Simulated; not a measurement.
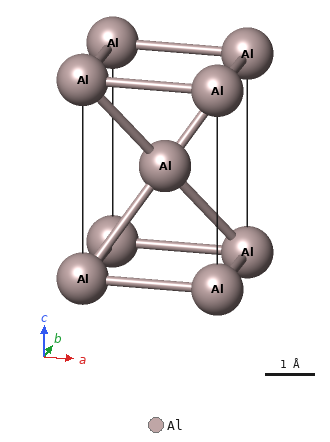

**Figure 1.** The structure (ball-and-stick view of the reduced cell, seen slightly off an axis).

## Run report: Al, single-point calculation

Al (2 atoms in the cell), computed with DFT PBE, scalar-relativistic, plane waves, PAW, no spin polarisation.

The structure derives from a Materials Project entry. It belongs to a series of runs on one base structure; here: band edges of the strained film's bulk.

The program's output
```
Engine: dft, aarch64-unknown-linux-gnu
Pseudopotentials: kind: paw
Pseudopotential: Al, paw, valence charge 3, recommended cutoff 420 eV (normal), Al.paw
Functional definition: PBE
  parameter kappa = 0.804
  parameter beta = 0.06672455060314922
  exchange = pbe_x(kappa = kappa, mu = beta*pi^2/3)
  correlation = pbe_c(beta = beta)
Crystal: 2 atoms, lattice volume = 34.677 Å³
Basis set: ecut = 420 eV, 663 PW (Γ), exchange–correlation on 60×60×40 points (8 copies of the dense FFT grid, shifted against one another)
Bands: 7, of which v1, the nominal top of the filled ones, is band 3 counted from 1 (2 counted from 0)
Symmetry: 8 space group operations
Space group: C2/m (ITA 12), of the structure as read, at distance tolerance 3.3e-5 Å
k-points: 370 of 1152
Non-local potential: Al, projectors of the file, l = 0: 2, l = 1: 2, l = 2: 1
PAW form: soft (Blöchl's): semilocal exchange-correlation on the pseudo side does not see the compensation charge
PAW one-centre angular grid: Al, 110 points (default); XC on 64 Gauss nodes
Initial density: superposition of atomic densities (neutral atoms: chi_scale 0, normalization atom), corrected by the library's trained network
Initial wavefunctions: pseudopotential atomic-orbital guess
Functional: x = pbe(κ = 0.804, μ = 0.2195149727645171), c = pbe(β = 0.06672455060314922)
SCF iter   1: F=—  HF=-1074.963103 eV  |F-HF|=—  |Δ(HF+E_count)|=         —  Δρ=4.97e-4  dr2=4.61e-5  ethr=1.77e-3  ⟨swp⟩=5.1  Hψ=20677  notcnv=0
preconditioner: auto → none  [metal: Δε(μ)=0.031 eV  Ē_g=8.692 eV  σ=0.100 eV  W_gap=0.18  n_scr=2 (ndim 8)  ℏωp=15.4 eV  f_vac=0.000  D(μ)=0.85/eV (n_scr^D=2)  sad-step TF]
SCF iter   2: F=—  HF=-1074.963224 eV  |F-HF|=—  |Δ(HF+E_count)|=   1.21e-4  Δρ=3.03e-4  dr2=1.97e-5  ethr=7.68e-7  ⟨swp⟩=1.8  Hψ=6037  notcnv=0
SCF iter   3: F=—  HF=-1074.963242 eV  |F-HF|=—  |Δ(HF+E_count)|=   1.76e-5  Δρ=1.62e-5  dr2=7.62e-8  ethr=3.28e-7  ⟨swp⟩=1.9  Hψ=3331  notcnv=0
iter 4 did not close the SCF: its close was put off for the readings that it lacked (scf_convergence_deferred on its scf_iter line)
SCF iter   4: F=-1074.963242 eV  HF=-1074.963242 eV  |F-HF|=2.92e-10  |Δ(HF+E_count)|=   2.69e-8  Δρ=3.96e-6  dr2=4.03e-9  ethr=1.27e-9  ⟨swp⟩=2.4  Hψ=3653  notcnv=0
iter 5 did not close the SCF: its close was put off for the readings that it lacked (scf_convergence_deferred on its scf_iter line)
SCF iter   5: F=-1074.963242 eV  HF=-1074.963242 eV  |F-HF|=2.46e-11  |Δ(HF+E_count)|=  3.66e-10  Δρ=3.97e-7  dr2=5.57e-11  ethr=6.72e-11  ⟨swp⟩=1.0  Hψ=2517  notcnv=0
SCF iter   6: F=-1074.963242 eV  HF=-1074.963242 eV  |F-HF|=2.27e-13  |Δ(HF+E_count)|=  2.16e-11  Δρ=1.46e-8  dr2=7.38e-14  ethr=1.00e-12  ⟨swp⟩=1.4  Hψ=8509  notcnv=0
SCF 1 converged in 6 iterations: F = -1074.963242 eV  dr2 = 7.38e-14
  greatest PAW one-centre occupation: 0.448 electrons in one spin orbital (limit 2), on the Al atom at site 1 (counted from 0), in its partial waves of l = 0
```

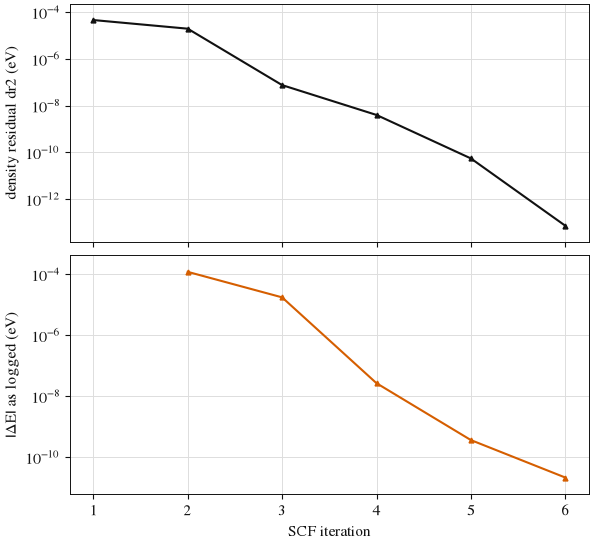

**Figure 2.** Convergence of the self-consistent field: density residual dr2 and size of the energy change against the SCF iteration. The residual falls at every step.

```
SCF converged after 6 iterations
Free energy (F): -1074.963242 eV
Harris-Foulkes:  -1074.963242 eV  (|F-HF|=2.27e-13)
Internal energy: -1074.959009 eV  (E = F + TS)
E sigma→0 (E₀):  -1074.961125 eV
Entropy (-TS):   -0.004233 eV (-2.116 meV/atom)
Fermi energy:    7.407074 eV
--- Per-component energies (eV) ---
  E_band       = 18.922799
  E_kinetic    = 44.062745
  E_local      = 18.214300  (includes V_loc(G=0)·N_el)
  E_nonlocal   = 20.528882
  E_hartree    = 0.188417
  E_xc         = -78.820929
  E_vxc        = -57.069617  (∫ρ·V_xc dr)
  E_paw        = -934.519023  (= ΣΔE_a)
  E_vpaw       = -7.190340  (= ΣTr[D̂ρ^β])
  E_aug_tail   = -0.000004  (compensation charges beyond the density's cutoff)
  E_ewald      = -144.613396
  E_smearing   = -0.004233  (= −TS)
  E_closure    = 0.000000  (closes the sum)
  Σ components = -1074.963242   (vs F -1074.963242, Δ=0.00e0)
--- Forces (eV/Å), atoms counted from 1 ---
  atom   1  Al     0.00000000     0.00000000    -0.00000000
  atom   2  Al     0.00000000    -0.00000000     0.00000000
  max |Σ_I F_I| component: 6.57e-32 eV/Å
--- Stress (GPa, compression-positive) ---
       -5.057411      -0.000000      -0.021297
       -0.000000      -4.513657       0.000000
       -0.021297       0.000000       0.049821
  P = ⅓ Tr σ = -3.1737 GPa (-31.737 kbar)
--- Band table (eV; the first three rows and the last of 370) ---
  k-point 0: bands = ["-3.3515", "4.3016", "5.3306", "13.0006", "13.0617", "13.5731", "16.5235"]
  k-point 1: bands = ["-3.2318", "4.4119", "5.4480", "11.3780", "12.2624", "15.4098", "17.5017"]
  k-point 2: bands = ["-2.8732", "4.7431", "5.7984", "9.7229", "10.8610", "16.9401", "16.9411"]
  k-point 369: bands = ["3.0632", "3.0632", "3.1585", "3.1585", "17.4740", "17.4740", "17.8054"]
```

This output came from the following input.

Input
```yaml
crystal:
  lattice:
    - [4.2142044188, 0.0, 0.0042288317]
    - [0.0, 4.2142065406, 0.0]
    - [-2.1051736285, 0.0, 1.9504544755]
  atoms:
    - { symbol: Al, position: [0.0, 0.0, 0.0] }
    - { symbol: Al, position: [0.5, 0.5, 0.0] }
basis:
  ecutwfc: 420
kpoints:
  mp_grid: { grid: [8, 8, 18] }
hamiltonian:
  xc: pbe
scf:
  occupations: { method: gaussian, width: 0.1 }
output:
  forces: true
  stress: true
  eigenvalues: true
```

Command:
```bash
dft run input.yaml --threads 4 --pin off --max-ram 8192MiB --backend cpu --events-out ev --progress --plain --runs-dir out
```

Results in brief

| quantity | value |
| --- | --- |
| outcome | converged |
| space group (tolerance 0.01 Å) | I4/mmm (139) |
| electrons treated | 6 |
| free energy | −1074.9632 eV |
| Fermi energy | 7.407 eV |
| gap on the k-point mesh | none (metallic) |
| pressure | −3.17 GPa |
| largest force (length of the vector) | under 0.001 eV/Å |
| hardware | 4 threads of Arm Neoverse V1, 24 GiB of memory available, shared host |
| wall time | 1.7 s (CPU time 6.3 s) |
| peak memory | 0.38 GiB |
